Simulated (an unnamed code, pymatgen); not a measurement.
# Which functional gets the lattice constants of ZnO right?

Zincite (ZnO), hexagonal, space group P6₃mc (No. 186), with a = 3.249 Å and c = 5.206 Å, as measured (doi:10.1107/S1600576714003379). The cell and the atoms were relaxed at zero pressure with three functionals in the unnamed code.

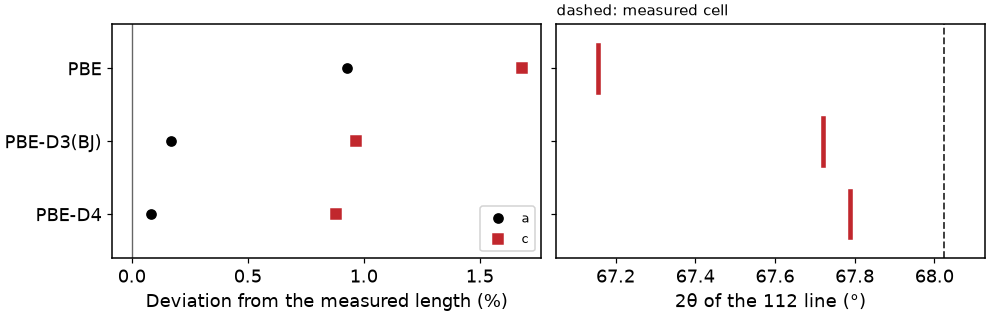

The volume deviates by +1.0 % with PBE-D4, the smallest cell, to +3.6 % with PBE, the largest. The dispersion correction in PBE-D4 makes the cell's volume 2.4 % smaller than with PBE alone. In a powder pattern that matters: with Cu Kα radiation (1.5418 Å) the (112) line stands at 68.02° for the measured cell and between 67.16° and 67.79° for the computed ones. The computed cells leave out thermal expansion and zero-point motion, which usually make a real cell slightly larger; it was measured at 298 K.

| functional | a (Å) | c (Å) | volume (%) |
| --- | --- | --- | --- |
| measured | 3.249 | 5.206 |  |
| PBE-D4 | 3.252 | 5.251 | +1.0 |
| PBE-D3(BJ) | 3.255 | 5.256 | +1.3 |
| PBE | 3.279 | 5.293 | +3.6 |

Wall times of the underlying runs (ZnO), all on 3 threads of Intel Xeon at 2.80GHz (Skylake/Cascade Lake), shared host:

| program | run | level | atoms | k-mesh | cutoff | wall time |
| --- | --- | --- | --- | --- | --- | --- |
| pymatgen | X-ray powder pattern | – | – | – | – | 2.1 s |
| unnamed code | cell relaxation | PBE | 4 | 9×9×5 | 420 eV | 15 s |
| unnamed code | cell relaxation | PBE-D3(BJ) | 4 | 9×9×5 | 420 eV | 13 s |
| unnamed code | cell relaxation | PBE-D4 | 4 | 9×9×5 | 420 eV | 15 s |
